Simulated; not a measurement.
# YCo2Ge2: one candidate structure, part 3 of 3

Where does YCo2Ge2 go from the start given, structure listed in a database for this formula (I4/mmm, No. 139)?

DFT PBE, scalar-relativistic, plane waves, PAW. The steps go on from the part before.

## Step 4: A further run, with the input changed

input.yaml reads:

```yaml
crystal:
  lattice:
    - [-1.9776578055, 1.9776578055, 5.073990454]
    - [1.9776578055, -1.9776578055, 5.073990454]
    - [1.9776578055, 1.9776578055, -5.073990454]
  atoms:
    - { symbol: "Y", position: [0.0, 0.0, 0.0] }
    - { symbol: Co, position: [0.75, 0.25, 0.5] }
    - { symbol: Co, position: [0.25, 0.75, 0.5] }
    - { symbol: Ge, position: [0.627906451, 0.627906451, 0.0] }
    - { symbol: Ge, position: [0.372093549, 0.372093549, 0.0] }
basis:
  ecutwfc: 420
kpoints:
  mp_grid: { grid: [14, 14, 14] }
hamiltonian:
  xc: pbe
scf:
  occupations: { method: gaussian, width: 0.1 }
  max_iter: 2
output:
  forces: true
  eigenvalues: true
  stress: true
```

Launch:

```sh
dft run input.yaml --threads 1 --pin off --max-ram 2560MiB --backend cpu --events-out ev --progress --plain --runs-dir out
```

The program printed:

```text
Warning: RAYON_NUM_THREADS=1 ignored (pool sized by the plan → 1); use --threads N
basis.fft_grid_basis auto: the FFT boxes are laid along the combinations [[1, 0, 1], [0, 1, 1], [0, 0, 1]] of the cell's own vectors, 3.955, 3.955 and 5.794 Å long. The dense box has 27×27×40 points. Along the cell's own vectors, as sized, it would have 40×40×40, 2.19 times as many. Of the 16 symmetry operations that the crystal satisfies within crystal.symmetry.tolerance (time reversal apart; of a slab, those that keep its plane) the dense box along the cell's own vectors carries 16, and the one as laid loses 12 of those. basis.fft_grid_basis: typed keeps the cell's own vectors: state it where this run's energies or levels are differenced outside the engine with another run's, or held beside a run that keeps those vectors.
Engine: dft, aarch64-unknown-linux-gnu
Pseudopotentials: kind: paw
Pseudopotential: Y, paw, valence charge 11, recommended cutoff 420 eV (normal), Y.paw
Pseudopotential: Co, paw, valence charge 17, recommended cutoff 420 eV (normal), Co.paw
Pseudopotential: Ge, paw, valence charge 14, recommended cutoff 420 eV (normal), Ge.paw
Functional definition: PBE
  parameter kappa = 0.804
  parameter beta = 0.06672455060314922
  exchange = pbe_x(kappa = kappa, mu = beta*pi^2/3)
  correlation = pbe_c(beta = beta)
Crystal: 5 atoms, lattice volume = 79.380 Å³
Basis set: ecut = 420 eV, 1573 PW (Γ), FFT grids on a1+a3, a2+a3, a3, exchange–correlation on 54×54×80 points (8 copies of the dense FFT grid, shifted against one another)
Bands: 44, of which v1, the nominal top of the filled ones, is band 37 counted from 1 (36 counted from 0)
Symmetry: 16 space group operations
Space group: I4/mmm (ITA 139), of the structure as read, at distance tolerance 4.3e-5 Å
k-points: 244 of 2744
Non-local potential: Y, projectors of the file, l = 0: 3, l = 1: 2, l = 2: 2, l = 3: 1
Non-local potential: Co, projectors of the file, l = 0: 3, l = 1: 2, l = 2: 3, l = 3: 1
Non-local potential: Ge, projectors of the file, l = 0: 2, l = 1: 2, l = 2: 3, l = 3: 1
PAW form: soft (Blöchl's): semilocal exchange-correlation on the pseudo side does not see the compensation charge
PAW one-centre angular grid: Y, 590 points (default); XC on 64 Gauss nodes
PAW one-centre angular grid: Co, 590 points (default); XC on 64 Gauss nodes
PAW one-centre angular grid: Ge, 590 points (default); XC on 64 Gauss nodes
Initial density: superposition of atomic densities (neutral atoms: chi_scale 0, normalization atom), corrected by the library's trained network
Initial wavefunctions: pseudopotential atomic-orbital guess
Functional: x = pbe(κ = 0.804, μ = 0.2195149727645171), c = pbe(β = 0.06672455060314922)
SCF iter   1: F=—  HF=-22694.005711 eV  |F-HF|=—  |Δ(HF+E_count)|=         —  Δρ=3.59e-3  dr2=7.04e-3  ethr=1.77e-3  ⟨swp⟩=4.9  Hψ=90255  notcnv=0
preconditioner: auto → Kerker (q_TF=auto, 2.690 Å⁻¹)  [metal: Δε(μ)=0.003 eV  Ē_g=15.668 eV  σ=0.100 eV  W_gap=0.02  n_scr=32 (ndim 8)  ℏωp=30.9 eV  f_vac=0.000  D(μ)=3.13/eV (n_scr^D=32)]
SCF iter   2: F=—  HF=-22694.004920 eV  |F-HF|=—  |Δ(HF+E_count)|=   7.90e-4  Δρ=1.39e-3  dr2=2.66e-3  ethr=9.64e-6  ⟨swp⟩=3.0  Hψ=47509  notcnv=0
Error: did not converge after 2 iterations: dr2 = 2.66e-3 (threshold 1.00e-7), under the density mixer `msr1`, which `scf.mixing.algorithm: auto` chose by the deck's other keys (type `scf.mixing.algorithm: msr1` to keep it); raise `scf.max_iter`, which need not help a stalled SCF, or adjust the mixing (`scf.mixing`) or, under a smearing, its width (`scf.occupations.width`, in either direction: another width is another result); this SCF holds its density and magnetisation to the symmetry operations that it keeps, and cannot end on a state that breaks one of them: if the state sought breaks one, re-run with `crystal.symmetry.detect: false`, without `crystal.symmetry.time_reversal: true`, on a non-collinear deck whose state breaks time reversal, with `crystal.symmetry.time_reversal: false` beside it (there exact exchange or a DFT+U term alone can polarise the run; a magnetic state wants starting moments), where the deck allows it (that run may end on another state, and need not converge either); this run sums exchange and correlation on more points than the dense box has (`basis.xc_grid`), where a deck that converges on the dense box may not converge: try another level (where the key is left out runs that use forces, runs that use the stress, dielectric runs by a finite field, finite-displacement phonons, runs of phonons.displacement_patterns under a GGA or a meta-GGA, phonons by method: dfpt, dielectric runs by the response, runs on support functions, runs on PAW files under a meta-GGA or a hybrid on one, runs at kind: all_electron or under a hybrid on a GGA, runs under a text's formulas of a gradient, and runs on PAW files that evaluate rPW86 or Becke's exchange or LYP's correlation can take a finer level, which can go by the root key accuracy; a number is taken as typed), or, where it is served, `1`, the dense box, on which forces and the stress change with where the atoms sit on the grid; a lower level also moves a field's Born charges, by the response (dielectric, § Limitations, in the input reference) or by a finite field; under a meta-GGA, try another mixer (`scf.mixing.algorithm: anderson` or `broyden`); mind that the stability of the state on which such a run converges can go unchecked at the default of `scf.lower_state_search`; see `basis.xc_grid`, Limitations — the other mixer that `auto` picks from is left to try (`scf.mixing.algorithm: broyden`); it can need more iterations, either can converge an SCF that the other leaves open, and the two can end on different states; the input reference at `scf.mixing.algorithm` says more, and from which start to try it
```

Wall time 31 s (1 thread of Arm Neoverse V2, shared host); peak memory 0.76 GiB.

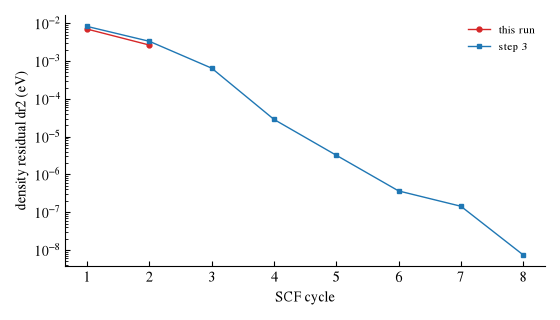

Convergence of the two runs.

## Step 5: Reading the log

After 2 cycles the loop was ended unconverged. The density residual dr2 fell from 0.00704 to 0.00266 eV (threshold 1.0e-7) and was still falling. Its numbers are not properties of the system.

In the input, scf.max_iter is 2. The run was allowed too few self-consistency cycles to reach its threshold.

Fix: delete scf.max_iter (the default then holds).

## Step 6: Results

This closing draws on all 3 parts. Changes of volume or cell count from the first structure of part 1.

Formation energies count from the elements, computed with the same settings in runs not shown here.

```
                          quantity                                                                       value
               cell (conventional)  a = 3.955 Å, b = 3.955 Å, c = 10.148 Å, α = 90.00°, β = 90.00°, γ = 90.00°
                       space group                                                            I4/mmm (No. 139)
                            volume                                                               15.88 Å³/atom
                   gap on the mesh                                                                none (metal)
formation energy from the elements                                                              -0.612 eV/atom
```

The space group stayed I4/mmm, and from the first guess the volume went from 15.53 to 15.88 Å³/atom. With -0.61 eV/atom it lies under the elements, which doesn't yet make it stable against other compounds of them. A spin-polarised run here lost its starting moments, which speaks against magnetism, though one start doesn't rule it out.
